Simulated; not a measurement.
# GaBiO4: from a guess to a relaxed structure, part 2 of 4

Aim: relax a trial structure of GaBiO4 and see where it ends.

DFT PBE, scalar-relativistic, plane waves, PAW. The steps go on from the part before.

### Step 3. Coarse relaxation

The input, input.yaml:

```yaml
crystal:
  lattice:
    - [5.04984651, 0.0, 0.0]
    - [-2.52492326, 4.37329537, 0.0]
    - [0.0, 0.0, 3.9325759]
  atoms:
    - { symbol: Ga, position: [0.66666667, 0.33333333, 0.0] }
    - { symbol: Bi, position: [0.0, 0.0, 0.0] }
    - { symbol: O, position: [0.33333333, 0.66666667, 0.0] }
    - { symbol: O, position: [0.66531364, 0.83265682, 0.5] }
    - { symbol: O, position: [0.16734318, 0.83265682, 0.5] }
    - { symbol: O, position: [0.16734318, 0.33468636, 0.5] }
basis:
  ecutwfc: 420
kpoints:
  mp_grid: { grid: [6, 6, 4] }
hamiltonian:
  xc: pbe
scf:
  occupations: { method: gaussian, width: 0.1 }
  lower_state_search: "off"
output:
  forces: true
  stress: true
  eigenvalues: true
relax:
  adjacent_minimum: "off"
  f_tol: 0.04
  max_steps: 70
  cell: { stress_tol: 0.4 }
```

The run is started by

```sh
dft run input.yaml --threads 1 --pin off --max-ram 2560MiB --backend cpu --events-out ev --progress --plain --runs-dir out
```

Standard output:

```text
Warning: RAYON_NUM_THREADS=1 ignored (pool sized by the plan → 1); use --threads N
Engine: dft, x86_64-unknown-linux-gnu
Pseudopotentials: kind: paw
Pseudopotential: Ga, paw, valence charge 13, recommended cutoff 420 eV (normal), Ga.paw
Pseudopotential: Bi, paw, valence charge 15, recommended cutoff 420 eV (normal), Bi.paw
Pseudopotential: O, paw, valence charge 6, recommended cutoff 420 eV (normal), O.paw
Functional definition: PBE
  parameter kappa = 0.804
  parameter beta = 0.06672455060314922
  exchange = pbe_x(kappa = kappa, mu = beta*pi^2/3)
  correlation = pbe_c(beta = beta)
Crystal: 6 atoms, lattice volume = 86.849 Å³
Basis set: ecut = 420 eV, 1711 PW (Γ), exchange–correlation on 72×72×54 points (8 copies of the dense FFT grid, shifted against one another)
Bands: 32, of which v1, the nominal top of the filled ones, is band 26 counted from 1 (25 counted from 0)
Symmetry: 12 space group operations
Space group: P-6m2 (ITA 187), of the structure as read, at distance tolerance 4.4e-5 Å
k-points: 21 of 144 (time reversal used)
Non-local potential: Ga, projectors of the file, l = 0: 2, l = 1: 2, l = 2: 3, l = 3: 1
Non-local potential: Bi, projectors of the file, l = 0: 2, l = 1: 2, l = 2: 2, l = 3: 2
Non-local potential: O, projectors of the file, l = 0: 2, l = 1: 2, l = 2: 1
PAW form: soft (Blöchl's): semilocal exchange-correlation on the pseudo side does not see the compensation charge
PAW one-centre angular grid: Ga, 590 points (default); XC on 64 Gauss nodes
PAW one-centre angular grid: Bi, 590 points (default); XC on 64 Gauss nodes
PAW one-centre angular grid: O, 110 points (default); XC on 64 Gauss nodes
Initial density: superposition of atomic densities (neutral atoms: chi_scale 0, normalization atom), corrected by the library's trained network
Initial wavefunctions: pseudopotential atomic-orbital guess
Functional: x = pbe(κ = 0.804, μ = 0.2195149727645171), c = pbe(β = 0.06672455060314922)
SCF iter   1: F=—  HF=-18435.137101 eV  |F-HF|=—  |Δ(HF+E_count)|=         —  Δρ=1.96e-2  dr2=1.54e-1  ethr=1.77e-3  ⟨swp⟩=6.3  Hψ=2997  notcnv=0
preconditioner: auto → LDOS  [metal: Δε(μ)=0.013 eV  Ē_g=13.597 eV  σ=0.100 eV  W_gap=0.07  n_scr=26 (ndim 8)  ℏωp=28.7 eV  f_vac=0.016  D(μ)=7.49/eV (n_scr^D=82)  β→1.0]
SCF iter   2: F=—  HF=-18435.122742 eV  |F-HF|=—  |Δ(HF+E_count)|=   1.44e-2  Δρ=1.02e-2  dr2=6.87e-2  ethr=2.96e-4  ⟨swp⟩=1.6  Hψ=1008  notcnv=0
SCF iter   3: F=—  HF=-18435.117632 eV  |F-HF|=—  |Δ(HF+E_count)|=   5.11e-3  Δρ=2.76e-3  dr2=4.54e-3  ethr=1.32e-4  ⟨swp⟩=1.0  Hψ=671  notcnv=0
SCF iter   4: F=—  HF=-18435.118171 eV  |F-HF|=—  |Δ(HF+E_count)|=   5.39e-4  Δρ=8.07e-4  dr2=3.67e-4  ethr=8.73e-6  ⟨swp⟩=1.0  Hψ=672  notcnv=0
SCF iter   5: F=—  HF=-18435.118185 eV  |F-HF|=—  |Δ(HF+E_count)|=   1.42e-5  Δρ=2.34e-4  dr2=5.19e-5  ethr=7.05e-7  ⟨swp⟩=2.0  Hψ=793  notcnv=0
SCF iter   6: F=—  HF=-18435.118242 eV  |F-HF|=—  |Δ(HF+E_count)|=   5.69e-5  Δρ=5.52e-5  dr2=1.72e-6  ethr=9.99e-8  ⟨swp⟩=2.0  Hψ=776  notcnv=0
SCF iter   7: F=—  HF=-18435.118243 eV  |F-HF|=—  |Δ(HF+E_count)|=   1.06e-6  Δρ=1.34e-5  dr2=1.42e-7  ethr=3.30e-9  ⟨swp⟩=2.0  Hψ=982  notcnv=0
SCF iter   8: F=-18435.118243 eV  HF=-18435.118243 eV  |F-HF|=7.60e-9  |Δ(HF+E_count)|=   4.57e-8  Δρ=5.59e-6  dr2=1.92e-8  ethr=1.92e-10  ⟨swp⟩=5.1  Hψ=2423  notcnv=0
SCF 1 converged in 8 iterations: F = -18435.118243 eV  dr2 = 1.92e-8
relax step   1: F+E_penalty+E_count = -18435.11824287 eV  Δ(F+E_penalty+E_count) = +0.000e0 eV  max|allowed force component| = 4.633e-1 eV/Å  Δτ_max = 0.0000 Å  P = -4.191 GPa  Ω = 86.849 Å³  (8 SCF iters, dr2 threshold 1.00e-7 eV, accepted)
Crystal: 6 atoms, lattice volume = 83.376 Å³
Basis set: ecut = 420 eV, 1663 PW (Γ), exchange–correlation on 72×72×54 points (8 copies of the dense FFT grid, shifted against one another)
Initial density: handed on by an earlier stage of this run
Initial wavefunctions: those handed on with the density
SCF iter   1: F=—  HF=-18435.542879 eV  |F-HF|=—  |Δ(HF+E_count)|=         —  Δρ=4.52e-2  dr2=2.18e0  ethr=3.10e-3  ⟨swp⟩=6.3  Hψ=2667  notcnv=0
preconditioner: auto → Kerker (q_TF=auto, 2.522 Å⁻¹)  [metal: Δε(μ)=0.008 eV  Ē_g=13.850 eV  σ=0.100 eV  W_gap=0.05  n_scr=26 (ndim 8)  ℏωp=29.3 eV  f_vac=0.000  D(μ)=6.79/eV (n_scr^D=82)]
SCF iter   2: F=—  HF=-18435.468120 eV  |F-HF|=—  |Δ(HF+E_count)|=   7.48e-2  Δρ=2.24e-2  dr2=6.00e-1  ethr=3.10e-3  ⟨swp⟩=1.0  Hψ=840  notcnv=0
SCF iter   3: F=—  HF=-18435.446347 eV  |F-HF|=—  |Δ(HF+E_count)|=   2.18e-2  Δρ=5.25e-3  dr2=1.98e-2  ethr=1.15e-3  ⟨swp⟩=1.9  Hψ=745  notcnv=0  defer=1
SCF iter   4: F=—  HF=-18435.437621 eV  |F-HF|=—  |Δ(HF+E_count)|=   8.73e-3  Δρ=2.95e-3  dr2=5.74e-3  ethr=3.81e-5  ⟨swp⟩=2.0  Hψ=799  notcnv=0  defer=3
SCF iter   5: F=—  HF=-18435.437178 eV  |F-HF|=—  |Δ(HF+E_count)|=   4.43e-4  Δρ=7.23e-4  dr2=1.74e-4  ethr=1.10e-5  ⟨swp⟩=1.1  Hψ=666  notcnv=0  defer=3
SCF iter   6: F=—  HF=-18435.437187 eV  |F-HF|=—  |Δ(HF+E_count)|=   8.60e-6  Δρ=2.65e-4  dr2=5.56e-5  ethr=3.35e-7  ⟨swp⟩=2.0  Hψ=926  notcnv=0  defer=3
SCF iter   7: F=—  HF=-18435.437181 eV  |F-HF|=—  |Δ(HF+E_count)|=   6.15e-6  Δρ=8.72e-5  dr2=7.80e-6  ethr=1.07e-7  ⟨swp⟩=2.3  Hψ=1022  notcnv=0  defer=3
SCF iter   8: F=—  HF=-18435.437180 eV  |F-HF|=—  |Δ(HF+E_count)|=   4.99e-7  Δρ=1.92e-5  dr2=6.12e-7  ethr=1.50e-8  ⟨swp⟩=2.4  Hψ=1012  notcnv=0  defer=3
SCF iter   9: F=-18435.437180 eV  HF=-18435.437180 eV  |F-HF|=1.64e-8  |Δ(HF+E_count)|=   1.62e-7  Δρ=7.68e-6  dr2=8.44e-8  ethr=1.15e-9  ⟨swp⟩=8.3  Hψ=3290  notcnv=0
SCF 2 converged in 9 iterations: F = -18435.437180 eV  dr2 = 8.44e-8
relax step   2: F+E_penalty+E_count = -18435.43718030 eV  Δ(F+E_penalty+E_count) = -3.189e-1 eV  max|allowed force component| = 1.776e-2 eV/Å  Δτ_max = 0.0341 Å  P = +0.318 GPa  Ω = 83.376 Å³  energy of the carried Pulay correction = +1.272e-2 eV  (9 SCF iters, dr2 threshold 6.00e-7 eV, accepted)
Crystal: 6 atoms, lattice volume = 82.052 Å³
Basis set: ecut = 420 eV, 1613 PW (Γ), exchange–correlation on 72×72×54 points (8 copies of the dense FFT grid, shifted against one another)
SCF iter   1: F=—  HF=-18435.978050 eV  |F-HF|=—  |Δ(HF+E_count)|=         —  Δρ=5.23e-2  dr2=2.84e0  ethr=3.10e-3  ⟨swp⟩=8.0  Hψ=3730  notcnv=0
preconditioner: auto → Kerker (q_TF=auto, 2.529 Å⁻¹)  [metal: Δε(μ)=0.040 eV  Ē_g=14.023 eV  σ=0.100 eV  W_gap=0.22  n_scr=26 (ndim 8)  ℏωp=29.6 eV  f_vac=0.000  D(μ)=4.09/eV (n_scr^D=32)]
SCF iter   2: F=—  HF=-18435.849134 eV  |F-HF|=—  |Δ(HF+E_count)|=   1.29e-1  Δρ=2.36e-2  dr2=6.72e-1  ethr=3.10e-3  ⟨swp⟩=1.0  Hψ=840  notcnv=0
SCF iter   3: F=—  HF=-18435.810350 eV  |F-HF|=—  |Δ(HF+E_count)|=   3.88e-2  Δρ=4.18e-3  dr2=1.15e-2  ethr=1.29e-3  ⟨swp⟩=1.6  Hψ=677  notcnv=0  defer=5
SCF iter   4: F=—  HF=-18435.809572 eV  |F-HF|=—  |Δ(HF+E_count)|=   7.78e-4  Δρ=1.62e-3  dr2=1.02e-3  ethr=2.20e-5  ⟨swp⟩=2.6  Hψ=1128  notcnv=0  defer=8
SCF iter   5: F=—  HF=-18435.809142 eV  |F-HF|=—  |Δ(HF+E_count)|=   4.30e-4  Δρ=6.81e-4  dr2=2.59e-4  ethr=1.97e-6  ⟨swp⟩=3.0  Hψ=1085  notcnv=0  defer=8
SCF iter   6: F=—  HF=-18435.809118 eV  |F-HF|=—  |Δ(HF+E_count)|=   2.42e-5  Δρ=3.04e-4  dr2=9.63e-5  ethr=4.98e-7  ⟨swp⟩=2.6  Hψ=1134  notcnv=0  defer=8
SCF iter   7: F=—  HF=-18435.809110 eV  |F-HF|=—  |Δ(HF+E_count)|=   8.07e-6  Δρ=1.61e-4  dr2=2.88e-5  ethr=1.85e-7  ⟨swp⟩=2.0  Hψ=788  notcnv=0  defer=8
SCF iter   8: F=—  HF=-18435.809108 eV  |F-HF|=—  |Δ(HF+E_count)|=   1.25e-6  Δρ=4.91e-5  dr2=2.89e-6  ethr=5.54e-8  ⟨swp⟩=2.5  Hψ=1116  notcnv=0  defer=8
SCF iter   9: F=-18435.809108 eV  HF=-18435.809108 eV  |F-HF|=1.67e-7  |Δ(HF+E_count)|=   8.23e-8  Δρ=1.27e-5  dr2=3.26e-7  ethr=1.15e-9  ⟨swp⟩=10.7  Hψ=3943  notcnv=0
SCF 3 converged in 9 iterations: F = -18435.809108 eV  dr2 = 3.26e-7
relax step   3: F+E_penalty+E_count = -18435.80910813 eV  Δ(F+E_penalty+E_count) = -3.719e-1 eV  max|allowed force component| = 6.447e-1 eV/Å  Δτ_max = 0.0170 Å  P = +2.693 GPa  Ω = 82.052 Å³  energy of the carried Pulay correction = +1.771e-2 eV  (9 SCF iters, dr2 threshold 6.00e-7 eV, accepted)
[... from here on, the SCF cycles and remarks between the steps are left out ...]
relax step   4: F+E_penalty+E_count = -18436.33338652 eV  Δ(F+E_penalty+E_count) = -5.243e-1 eV  max|allowed force component| = 8.734e-1 eV/Å  Δτ_max = 0.0013 Å  P = +4.179 GPa  Ω = 81.199 Å³  energy of the carried Pulay correction = +2.096e-2 eV  (9 SCF iters, dr2 threshold 6.00e-7 eV, accepted)
relax step   5: F+E_penalty+E_count = -18436.76155749 eV  Δ(F+E_penalty+E_count) = -4.282e-1 eV  max|allowed force component| = 3.910e-2 eV/Å  Δτ_max = 0.0583 Å  P = +3.826 GPa  Ω = 80.992 Å³  energy of the carried Pulay correction = +2.175e-2 eV  (8 SCF iters, dr2 threshold 6.00e-7 eV, accepted)
relax step   6: F+E_penalty+E_count = -18436.81380455 eV  Δ(F+E_penalty+E_count) = -5.225e-2 eV  max|allowed force component| = 3.029e-2 eV/Å  Δτ_max = 0.0139 Å  P = +1.067 GPa  Ω = 83.699 Å³  energy of the carried Pulay correction = +1.152e-2 eV  (8 SCF iters, dr2 threshold 6.00e-7 eV, accepted)
relax step   7: F+E_penalty+E_count = -18436.80455660 eV  Δ(F+E_penalty+E_count) = +9.248e-3 eV  max|allowed force component| = 1.704e-1 eV/Å  Δτ_max = 0.0097 Å  P = -1.365 GPa  Ω = 85.149 Å³  energy of the carried Pulay correction = +6.162e-3 eV  (9 SCF iters, dr2 threshold 6.00e-7 eV, rejected (line search))
relax step   8: F+E_penalty+E_count = -18436.81461236 eV  Δ(F+E_penalty+E_count) = -8.078e-4 eV  max|allowed force component| = 1.133e-2 eV/Å  Δτ_max = 0.0001 Å  P = +0.024 GPa  Ω = 84.400 Å³  energy of the carried Pulay correction = +8.916e-3 eV  (8 SCF iters, accepted)
relax step   9: F+E_penalty+E_count = -18436.94895248 eV  Δ(F+E_penalty+E_count) = -1.343e-1 eV  max|allowed force component| = 2.101e-2 eV/Å  Δτ_max = 0.0000 Å  P = +1.960 GPa  Ω = 84.400 Å³  stress off target by 2.97e0 GPa  SCF on the basis re-selected at this cell (its energy is not comparable with the rows above)  (7 SCF iters)
relax step  10: F+E_penalty+E_count = -18436.97077661 eV  Δ(F+E_penalty+E_count) = -2.182e-2 eV  max|allowed force component| = 2.018e-2 eV/Å  Δτ_max = 0.0128 Å  P = +0.609 GPa  Ω = 86.372 Å³  energy of the carried Pulay correction = -7.905e-3 eV  (7 SCF iters, dr2 threshold 6.00e-7 eV, accepted)
relax step  11: F+E_penalty+E_count = -18436.97010526 eV  Δ(F+E_penalty+E_count) = +6.714e-4 eV  max|allowed force component| = 1.337e-2 eV/Å  Δτ_max = 0.0084 Å  P = -0.089 GPa  Ω = 87.477 Å³  energy of the carried Pulay correction = -1.223e-2 eV  (7 SCF iters, dr2 threshold 6.00e-7 eV, accepted)
iter 1 solved again at ethr=3.05e-7 eV; its pass at ethr=3.10e-3 eV (dr2=1.59e-4 eV) is discarded
SCF iter   1: F=—  HF=-18436.984448 eV  |F-HF|=—  |Δ(HF+E_count)|=         —  Δρ=5.76e-4  dr2=2.59e-5  ethr=3.05e-7  ⟨swp⟩=3.1  Hψ=4506  notcnv=0
preconditioner: auto → Kerker (q_TF=auto, 2.502 Å⁻¹)  [metal: Δε(μ)=0.021 eV  Ē_g=14.138 eV  σ=0.100 eV  W_gap=0.12  n_scr=26 (ndim 8)  ℏωp=28.6 eV  f_vac=0.000  D(μ)=4.44/eV (n_scr^D=44)]
SCF iter   2: F=—  HF=-18436.985926 eV  |F-HF|=—  |Δ(HF+E_count)|=   1.48e-3  Δρ=2.86e-4  dr2=4.94e-6  ethr=4.97e-8  ⟨swp⟩=2.0  Hψ=1070  notcnv=0
SCF iter   3: F=—  HF=-18436.986451 eV  |F-HF|=—  |Δ(HF+E_count)|=   5.25e-4  Δρ=4.85e-5  dr2=3.58e-7  ethr=9.51e-9  ⟨swp⟩=2.0  Hψ=1117  notcnv=0
SCF iter   4: F=—  HF=-18436.986463 eV  |F-HF|=—  |Δ(HF+E_count)|=   1.17e-5  Δρ=8.23e-6  dr2=2.94e-8  ethr=6.89e-10  ⟨swp⟩=2.0  Hψ=1072  notcnv=0
iter 5 did not close the SCF: its close was put off for the readings that it lacked (scf_convergence_deferred on its scf_iter line)
SCF iter   5: F=-18436.986463 eV  HF=-18436.986463 eV  |F-HF|=4.51e-8  |Δ(HF+E_count)|=   8.61e-8  Δρ=2.95e-6  dr2=2.77e-9  ethr=5.66e-11  ⟨swp⟩=2.0  Hψ=938  notcnv=0
SCF iter   6: F=-18436.986463 eV  HF=-18436.986463 eV  |F-HF|=8.00e-11  |Δ(HF+E_count)|=   4.54e-8  Δρ=5.77e-7  dr2=3.43e-10  ethr=5.32e-12  ⟨swp⟩=3.0  Hψ=2725  notcnv=0
SCF 12 converged in 6 iterations: F = -18436.986463 eV  dr2 = 3.43e-10
relax step  12: F+E_penalty+E_count = -18436.98646279 eV  Δ(F+E_penalty+E_count) = -1.636e-2 eV  max|allowed force component| = 1.368e-2 eV/Å  Δτ_max = 0.0000 Å  P = +0.198 GPa  Ω = 87.477 Å³  stress off target by 2.99e-1 GPa  SCF on the basis re-selected at this cell (its energy is not comparable with the rows above)  (6 SCF iters)
basis re-selected at this cell: Δ(F+E_penalty+E_count) = -1.636e-2 eV, ΔP = +0.287 GPa vs the last step (what re-selecting the basis moved, of the pressure what is left beyond the Pulay correction that the steps carried, after the strain that the cell walked since its last selection, with what the two solves' SCF thresholds leave and, on support functions, any second-order correction that the steps lacked; it is no measure of the basis error at this ecutwfc). This SCF's stress stands 2.99e-1 GPa from its target on what of the cell is left free (relax.cell.stress_tol is 4.00e-1 GPa) and its largest allowed force component is 1.37e-2 eV/Å (relax.f_tol is 4.00e-2 eV/Å): within both
SCF converged after 6 iterations
Free energy (F): -18436.986463 eV
Harris-Foulkes:  -18436.986463 eV  (|F-HF|=8.00e-11)
Internal energy: -18436.964289 eV  (E = F + TS)
E sigma→0 (E₀):  -18436.975376 eV
Entropy (-TS):   -0.022174 eV (-3.696 meV/atom)
Fermi energy:    7.221461 eV
--- Per-component energies (eV) ---
  E_band       = -215.824873
  E_kinetic    = 1094.933950
  E_local      = -4651.836895  (includes V_loc(G=0)·N_el)
  E_nonlocal   = 1179.588175
  E_hartree    = 1778.317958
  E_xc         = -508.470101
  E_vxc        = -568.848049  (∫ρ·V_xc dr)
  E_paw        = -13274.979908  (= ΣΔE_a)
  E_vpaw       = -826.306491  (= ΣTr[D̂ρ^β])
  E_aug_tail   = 0.008378  (compensation charges beyond the density's cutoff)
  E_ewald      = -4054.525844
  E_smearing   = -0.022174  (= −TS)
  E_closure    = 0.000000  (closes the sum)
  Σ components = -18436.986463   (vs F -18436.986463, Δ=0.00e0)
--- Forces (eV/Å), atoms counted from 1 ---
  atom   1  Ga     0.00000000     0.00000000    -0.00000000
  atom   2  Bi     0.00000000    -0.00000000    -0.00000000
  atom   3  O      0.00000000    -0.00000000    -0.00000000
  atom   4  O      0.01184532     0.00683890     0.00000000
  atom   5  O     -0.01184532     0.00683890     0.00000000
  atom   6  O      0.00000000    -0.01367780     0.00000000
  max |Σ_I F_I| component: 8.27e-17 eV/Å
--- Stress (GPa, compression-positive) ---
        0.299302      -0.000000       0.000000
       -0.000000       0.299302      -0.000000
        0.000000      -0.000000      -0.004476
  P = ⅓ Tr σ = 0.1980 GPa (1.980 kbar)
--- Band table (eV; the first three rows and the last of 21) ---
  k-point 0: bands = ["-15.7203", "-15.4920", "-15.4920", "-15.3270", "-15.3270", "-11.8141", "-9.8614", "-9.8614", "-8.7900", "-7.8497", "-7.7533", "-7.7533", "-7.7253", "-7.7253", "-1.7218", "1.6757", "2.6830", "2.6830", "3.6198", "5.3525", "5.3525", "5.4740", "5.4740", "6.0942", "6.7172", "6.7172", "6.9238", "7.1975", "10.1226", "10.1226", "12.7759", "12.7759"]
  k-point 1: bands = ["-15.5642", "-15.5642", "-15.4524", "-15.4237", "-15.4237", "-11.3369", "-9.4908", "-9.4908", "-8.8022", "-7.7748", "-7.7540", "-7.7540", "-7.7531", "-7.7531", "-2.5347", "2.2080", "3.2024", "3.2024", "3.2404", "3.6212", "3.6212", "5.3856", "5.7565", "5.7565", "6.2132", "7.3077", "7.3077", "8.8494", "9.9720", "9.9720", "10.8479", "13.6870"]
  k-point 2: bands = ["-15.7231", "-15.7231", "-15.4175", "-15.4175", "-15.1863", "-10.5906", "-9.1149", "-9.1149", "-9.0580", "-7.7813", "-7.7813", "-7.7562", "-7.7562", "-7.7005", "-3.1360", "1.1462", "2.2820", "2.2820", "4.4673", "4.5320", "4.5320", "6.1579", "6.1579", "6.3361", "6.3361", "6.3362", "6.6515", "7.2153", "7.8277", "9.9568", "9.9568", "14.1349"]
  k-point 20: bands = ["-15.7274", "-15.7240", "-15.4180", "-15.4173", "-15.1854", "-10.4074", "-9.3664", "-9.1179", "-9.0343", "-7.7755", "-7.7746", "-7.7575", "-7.7520", "-7.7007", "-3.2130", "1.7363", "2.4075", "2.8468", "3.2710", "4.2140", "4.5219", "5.1831", "5.3162", "5.7861", "5.8356", "6.7811", "8.1305", "8.3652", "8.6700", "10.2191", "11.6072", "13.4232"]
--- Relaxed structure (10 steps of the walk, 9 accepted, 2 SCFs on fresh bases) ---
  F+E_penalty+E_count = -18436.98646279 eV   max|allowed force component| = 1.368e-2 eV/Å   (the final SCF, on the basis selected at the relaxed cell)
  cell:  # Å, volume = 87.4774 Å³
    - [5.69035181710319, 3.2528969379119515e-9, 4.268654105896957e-27]
    - [-2.845175911368687, 4.927989228455856, 6.466817152071401e-18]
    - [-1.4537235440241954e-33, 5.815122729993098e-18, 3.1195135751287366]
  atoms:
    - { symbol: Ga, position: [0.6666666666666667, 0.33333333333333326, 9.62964972193618e-35] }
    - { symbol: Bi, position: [3.8830182578274013e-19, 4.54509429589481e-19, -2.453337312476445e-34] }
    - { symbol: O, position: [0.3333333333333333, 0.6666666666666665, -1.925929944387236e-34] }
    - { symbol: O, position: [0.6713512770538002, 0.8356756385268999, 0.49999999999999994] }
    - { symbol: O, position: [0.16432436147310003, 0.8356756385269001, 0.49999999999999994] }
    - { symbol: O, position: [0.16432436147309995, 0.32864872294619984, 0.49999999999999994] }
```

It took 1.8 min on 1 thread of Intel Xeon Platinum 8259CL at 2.50GHz (Skylake/Cascade Lake), shared host; peak memory 0.43 GiB.

Relaxation path:

| step | E - E(step 1) (eV/cell) | largest force component (eV/Å) | pressure (GPa) | volume (Å³) |
| --- | --- | --- | --- | --- |
| 1 | 0.0000 | 0.4633 | -4.19 | 86.85 |
| 2 | -0.3189 | 0.0178 | 0.32 | 83.38 |
| 3 | -0.6909 | 0.6447 | 2.69 | 82.05 |
| 4 | -1.2151 | 0.8734 | 4.18 | 81.20 |
| 5 | -1.6433 | 0.0391 | 3.83 | 80.99 |
| 6 | -1.6956 | 0.0303 | 1.07 | 83.70 |
| 7 | -1.6863 | 0.1704 | -1.36 | 85.15 |
| 8 | -1.6964 | 0.0113 | 0.02 | 84.40 |
| 9 | -1.8307 | 0.0210 | 1.96 | 84.40 |
| 10 | -1.8525 | 0.0202 | 0.61 | 86.37 |
| 11 | -1.8519 | 0.0134 | -0.09 | 87.48 |
| 12 | -1.8682 | 0.0137 | 0.20 | 87.48 |

Step 1 is the start. Steps 9, 12 each repeat the geometry before them on a plane-wave basis chosen anew, so the energy can jump there without any move. Step 7 was tried and not accepted.

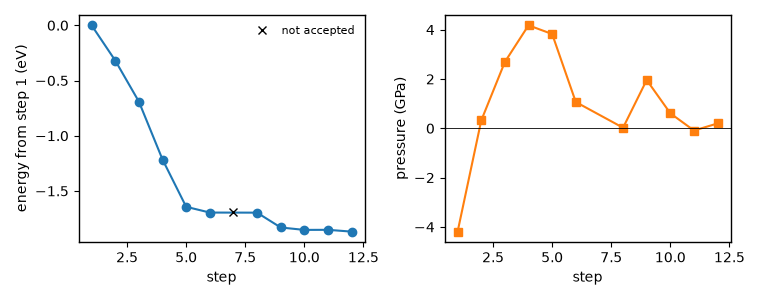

Energy and pressure along the relaxation.

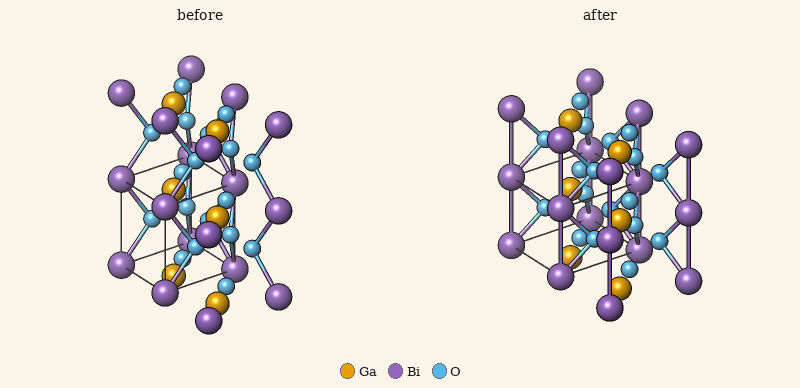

Before and after, at one scale.

|  | before | after | change |
| --- | --- | --- | --- |
| a (Å) | 5.050 | 5.690 | +12.7 % |
| b (Å) | 5.050 | 5.690 | +12.7 % |
| c (Å) | 3.933 | 3.120 | -20.7 % |
| volume (Å³/atom) | 14.47 | 14.58 | +0.7 % |
| shortest distance (Å) | 2.444 | 2.249 | -8.0 % |
| space group (0.01 Å) | P-6m2 | P-6m2 | same |

The run keeps the 12 symmetry operations of the start, so it could not have lowered the symmetry.

(Continued in part 3 of 4.)
